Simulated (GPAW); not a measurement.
# Energy loss in BeS at growing momentum

BeS in the cubic space group F4̄3m; a = 4.850 Å. GPAW computed the loss function with LDA in the random-phase approximation, with local fields, on 12 × 12 × 12 k-points and with Lorentzian lines of 0.20 eV full width. Each curve belongs to one momentum that the fast electron hands over, and is widened by a Gaussian of 0.8 eV, much as a spectrometer would do.

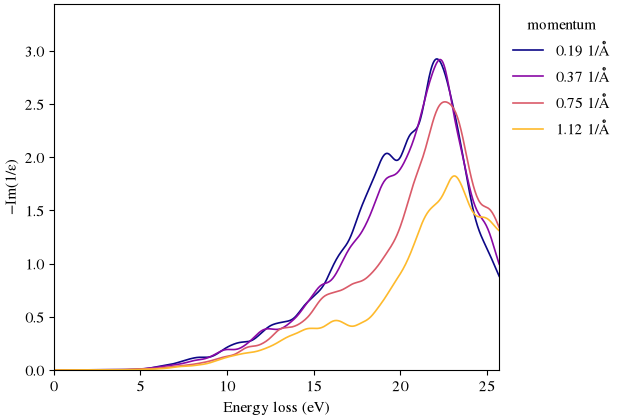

```
momentum (1/Å)  highest point (eV)  its height
          0.19                22.1        2.92
          0.37                22.3        2.92
          0.75                22.6        2.52
          1.12                23.1        1.82
```

The highest point moves up with momentum, from 22.1 to 23.1 eV. Its height falls with each step. The momentum points along a body diagonal of the cube.

Small ripples in the curves can come from the mesh.

Wall times in the study that this comes from, which may hold more runs than are used here (GPAW, LDA, BeS, 2 atoms, cutoff 400 eV), all on 1 thread of Intel Xeon Platinum 8488C (Sapphire Rapids), shared host:

| run | k-mesh | local-field cutoff | wall time |
| --- | --- | --- | --- |
| SCF | 8×8×8 | – | 2.5 s |
| states at fixed density | 12×12×12 | – | 10 s |
| loss spectrum | 12×12×12 | 50 eV | 9.4 s |

Each time is that of one step. Some steps read the files of earlier runs, which need not all be listed here.
